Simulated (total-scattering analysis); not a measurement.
# Coordination and bond angles in liquid (Ni₀.₅₀,Sr₀.₅₀)O

Liquid (Ni₀.₅₀,Sr₀.₅₀)O at 1800 K, in a periodic box of 512 atoms; classical molecular dynamics, Morse and Coulomb pair potential with partial charges (Pedone, Malavasi, Menziani, Cormack and Segre, J. Phys. Chem. B 110, 11780 (2006)). The density is 4.16 g/cm³. All curves are averages over 5.2 ps.

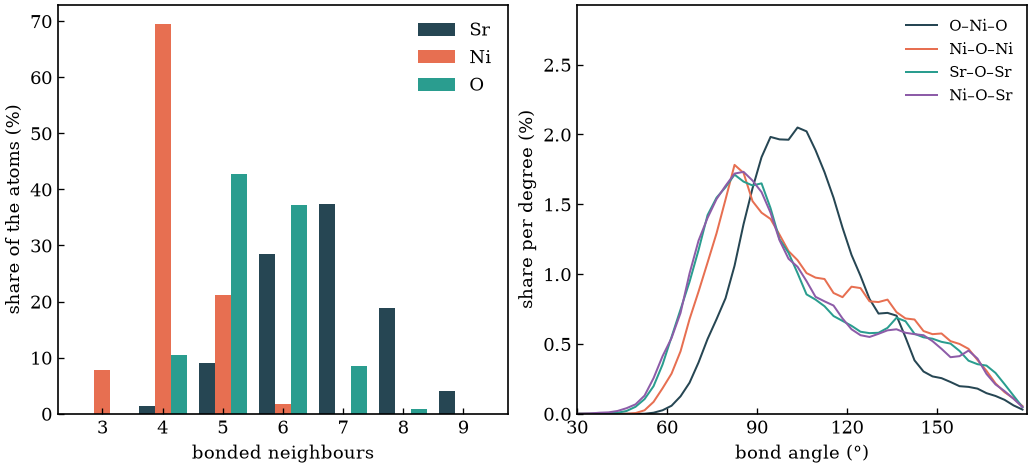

Two atoms count as bonded up to 2.96 Å for Ni–O and 3.82 Å for Sr–O, each the first minimum of its pair function. 37 % of the Sr atoms have seven neighbours (6.78 on average). 69 % of the Ni atoms have four neighbours (4.17 on average). 43 % of the O atoms have five neighbours (5.46 on average). The O–Ni–O angle is most common between 92° and 112°. The Ni–O–Ni angle spreads widely and is most common between 80° and 92°. The Sr–O–Sr angle is most common between 74° and 94°.

Values given without a source come from calculations.

Run time: 2.4 min on 1 thread of Arm Neoverse V1, shared host (LAMMPS, dynamics of 58500 steps in all, Sr127Ni129O256, 512 atoms).
